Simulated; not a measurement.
# A Hubbard U under G0W0: GaCuSe2 (I-42d), part 2 of 2

Aim: G0W0 for GaCuSe2 (I-42d) as the U on Ga d of the start is raised.

G0W0 on a series of starts, plane waves, PAW. Known limits of the many-body steps: not at the basis limit; mesh may overstate the screening; d shell near the gap, gap tends to lie low; no spin-orbit coupling; coarse k mesh.

So far. Step 2 (Start PBE): The gap on the mesh goes from 0.23 eV to 0.69 eV, a correction of +0.46 eV. Between the two edge states, bare exchange in place of the xc potential would open the gap by 8.64 eV, and correlation takes back 8.18 eV. Step 3 (Start PBE+U(Ga-d,1)): Against the run with 4×4×4 mesh, 726 empty bands, screening to 150 eV, PAW set soft_1 files on PBE, the gap moves by +0.001 eV.

In doubt: one-shot GW on d or f shells is unsure, so the values of those runs are not to be relied on.

### 4. Start PBE+U(Ga-d,3)

Level of this step: G0W0 on PBE+U, plane waves, PAW; PAW set soft_1.

input.yaml

```yaml
crystal:
  lattice:
    - [-2.80955, 2.80955, 5.513]
    - [2.80955, -2.80955, 5.513]
    - [2.80955, 2.80955, -5.513]
  atoms:
    - { symbol: Ga, position: [0.5, 0.5, 0.0] }
    - { symbol: Ga, position: [0.25, 0.75, 0.5] }
    - { symbol: Cu, position: [0.0, 0.0, 0.0] }
    - { symbol: Cu, position: [0.75, 0.25, 0.5] }
    - { symbol: Se, position: [0.375, 0.37562, 0.50062] }
    - { symbol: Se, position: [0.62438, 0.125, 0.99938] }
    - { symbol: Se, position: [0.875, 0.87438, 0.49938] }
    - { symbol: Se, position: [0.12562, 0.625, 0.00062] }
kpoints:
  mp_grid: { grid: [4, 4, 4] }
hamiltonian:
  xc: pbe
  hubbard:
    projectors: ortho-atomic
    sites: [{ species: Ga, l: d, u_eff: 3.0 }]
  pseudopotentials: { kind: paw, paw: { folder: soft_1 } }
scf:
  occupations: { method: fixed }
gw:
  n_empty_bands: 726
  ecut_chi: 150.0
  qp_bands: [v2, c2]
  qp_kpoints: band_edges
  screening: { model: contour_deformation }
```

The run is started by

```sh
dft run input.yaml --threads 2 --pin off --max-ram 92160MiB --backend cuda --events-out ev --progress --plain --runs-dir out --devices 1 --max-vram 13GiB
```

Numbers of over 12 decimals in the logs are rounded to 6 here.

Log:

```text
GPUs: using 1 of 1 available (devices: 1).
[...]
GPU FFT provider: cuFFT
GPU libraries: cuBLAS 13.8.2, cuFFT 12.4.0, cuSOLVER 12.3.4
Crystal: 8 atoms, lattice volume = 174.069 Å³
Basis set: ecut = 420 eV, 3451 PW (Γ)
Bands: 77, of which v1, the nominal top of the filled ones, is band 64 counted from 1 (63 counted from 0)
Symmetry: 8 space group operations
[...]
k-points: 13 of 64 (time reversal used)
[...]
1    66     10.7672   -11.7385    -3.5812   -15.4181  0.7128    10.8667    10.8656  root
[...]
12    63      7.6308   -35.1910     6.2368   -28.6291  0.6334     7.2871     7.3057  root
    12    64      7.6308   -35.1910     6.2368   -28.6291  0.6334     7.2871     7.3057  root
    12    65     10.4173   -13.6442    -3.1727   -16.9335  0.7095    10.5353    10.5338  root
    12    66     10.4173   -13.6442    -3.1727   -16.9335  0.7095    10.5353    10.5338  root
[key lines of the parts left out:]
SCF converged after 11 iterations
Free energy (F): -42696.480587 eV
Fermi energy:    8.538421 eV
```

Wall time 1.7 min (1 × NVIDIA H100 80GB HBM3 (shared by 6 runs) with 2 threads of AMD EPYC 7R13 (Zen 3), shared host); peak memory 3.4 GiB.

This step gave:

```yaml
bands_summed: 790
rpa_eps_infinity_on_this_mesh_eigenvalues: 44.51, 44.51, 130.4
plane_waves_in_the_screening_matrix: 727
g0w0_gap_on_the_mesh: 0.6981 eV
k_of_the_valence_top: 0, 0, 0
k_of_the_conduction_bottom: 0, 0, 0
starting_gap_on_the_mesh: 0.2351 eV
least_direct_g0w0_gap_on_the_computed_points: 0.6981 eV
```

Against the run with 4×4×4 mesh, 726 empty bands, screening to 150 eV, PAW set soft_1 files on PBE+U(Ga-d,1), the gap moves by +0.003 eV.

### 5. Start PBE+U(Ga-d,5)

Changes to input.yaml since step 4:

```diff
@@ -20,3 +20,3 @@
     projectors: ortho-atomic
-    sites: [{ species: Ga, l: d, u_eff: 3.0 }]
+    sites: [{ species: Ga, l: d, u_eff: 5.0 }]
   pseudopotentials: { kind: paw, paw: { folder: soft_1 } }
```

Log:

```text
GPUs: using 1 of 1 available (devices: 1).
[...]
GPU FFT provider: cuFFT
GPU libraries: cuBLAS 13.8.2, cuFFT 12.4.0, cuSOLVER 12.3.4
Crystal: 8 atoms, lattice volume = 174.069 Å³
Basis set: ecut = 420 eV, 3451 PW (Γ)
Bands: 77, of which v1, the nominal top of the filled ones, is band 64 counted from 1 (63 counted from 0)
Symmetry: 8 space group operations
[...]
k-points: 13 of 64 (time reversal used)
[...]
1    66     10.7677   -11.7311    -3.5807   -15.4114  0.7129    10.8684    10.8673  root
[...]
12    63      7.6306   -35.1923     6.2371   -28.6299  0.6333     7.2868     7.3053  root
    12    64      7.6306   -35.1923     6.2371   -28.6299  0.6333     7.2868     7.3053  root
    12    65     10.4178   -13.6345    -3.1730   -16.9255  0.7096    10.5374    10.5358  root
    12    66     10.4178   -13.6345    -3.1730   -16.9255  0.7096    10.5374    10.5358  root
[key lines of the parts left out:]
SCF converged after 11 iterations
Free energy (F): -42696.470678 eV
Fermi energy:    8.537175 eV
```

The job ended after 93 s (1 × NVIDIA H100 80GB HBM3 (shared by 6 runs) with 2 threads; peak memory 3.4 GiB; 2.3 min of CPU time).

This step gave:

- bands summed: 790
- RPA ε∞ on this mesh (eigenvalues): 43.84, 43.84, 127.3
- plane waves in the screening matrix: 727
- G0W0 gap on the mesh: 0.7008 eV
- k of the valence top: 0, 0, 0
- k of the conduction bottom: 0, 0, 0
- starting gap on the mesh: 0.2372 eV
- least direct G0W0 gap on the computed points: 0.7008 eV

Against the run with 4×4×4 mesh, 726 empty bands, screening to 150 eV, PAW set soft_1 files on PBE+U(Ga-d,3), the gap moves by +0.003 eV.

### 6. The series

All with 4×4×4 mesh, 726 empty bands, screening to 150 eV, PAW set soft_1 files. Times are wall times on 1 × NVIDIA H100 80GB HBM3 (shared by 6 runs) with 2 threads of AMD EPYC 7R13 (Zen 3), shared host, good to a factor of about two.

| U on Ga d (eV) | starting gap (eV) | G0W0 gap (eV) | shift (eV) | mean RPA ε∞ | time |
| --- | --- | --- | --- | --- | --- |
| 0 | 0.23 | 0.69 | +0.46 | 75.82 | 1.8 min |
| 1 | 0.23 | 0.70 | +0.46 | 74.87 | 2.4 min |
| 3 | 0.24 | 0.70 | +0.46 | 73.15 | 1.7 min |
| 5 | 0.24 | 0.70 | +0.46 | 71.67 | 93 s |

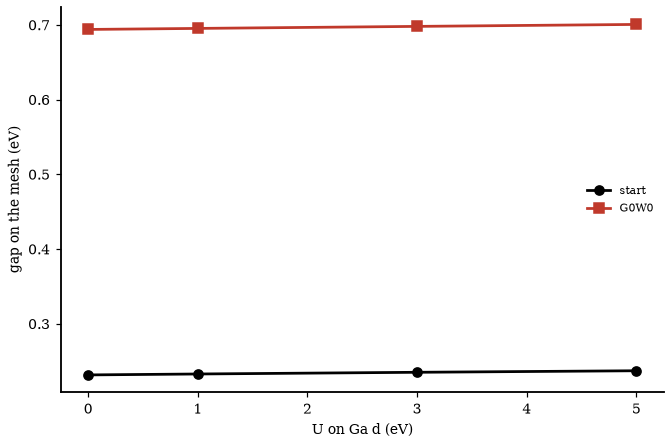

Starting and G0W0 gaps against the U on Ga d.

### 7. What came out

```json
{
  "PBE": "start 0.23 eV, G0W0 0.69 eV",
  "PBE+U(Ga-d,1)": "start 0.23 eV, G0W0 0.70 eV",
  "PBE+U(Ga-d,3)": "start 0.24 eV, G0W0 0.70 eV",
  "PBE+U(Ga-d,5)": "start 0.24 eV, G0W0 0.70 eV",
  "known limits": "not at the basis limit; mesh may overstate the screening; d shell near the gap, gap tends to lie low; no spin-orbit coupling; coarse k mesh"
}
```

**Reading.** From 0 to 5 eV the starting gap changes by +0.01 eV and the G0W0 gap by +0.01 eV, while the mean ε∞ goes from 75.82 to 71.67. The correction stays positive over the whole series, so no start here reproduces itself. Against experiment, by G0W0@PBE: the gap of 0.69 eV lies −1.03 eV from the measured 1.72 eV (transport, 2018); the gap of 0.69 eV lies −1.01 eV from the measured 1.7 eV (transport, 2018). The fundamental gap at the top of the series is 0.70 eV. These are gaps on a coarse mesh. The calculation has static nuclei and no excitons; a measured gap holds zero-point and thermal motion, which mostly lowers it. Bands and cutoff are finite, so the gap is not at the basis limit. The miss can reach some tenths of an eV and take either sign; the mesh is an error of its own. The 4×4×4 mesh is coarse for this cell (its supercell is 27 Å along the shortest edge). The RPA ε∞ on it, from the PBE start, is 45.69 and 136.09; such meshes misread the long-range screening, most where the gap is narrow. The RPA ε∞ on this mesh reaches over 25; with a narrow direct gap a coarse mesh can overstate it, and the correction is then too small. A d shell, filled or nearly so, lies near the gap. One-shot GW converges very slowly in bands there, not always from below, and on a semilocal start the gap tends to come out low; starts rich in exact exchange can overshoot instead. The many-body steps are scalar-relativistic: spin-orbit coupling is not in them.

[Paths, hosts, dates, memory and timing lines, banners, echoed tables and standing remarks are left out of the program output.]

[Logs are printed without paths, hosts, clocks, repeated set-up lines and the standing remarks that a program may print on its own settings, such as how far it seeks lower states.]

[Runs of the session that timed out or met a known fault of the program may be left out.]

[Cells called generated may have been cut or substituted from an entry of the Crystallography Open Database or the Materials Project.]

[Hosts, paths, dates, database ids (printed as entryN), source tags and the programs' standing remarks are cut or masked in the printed files.]
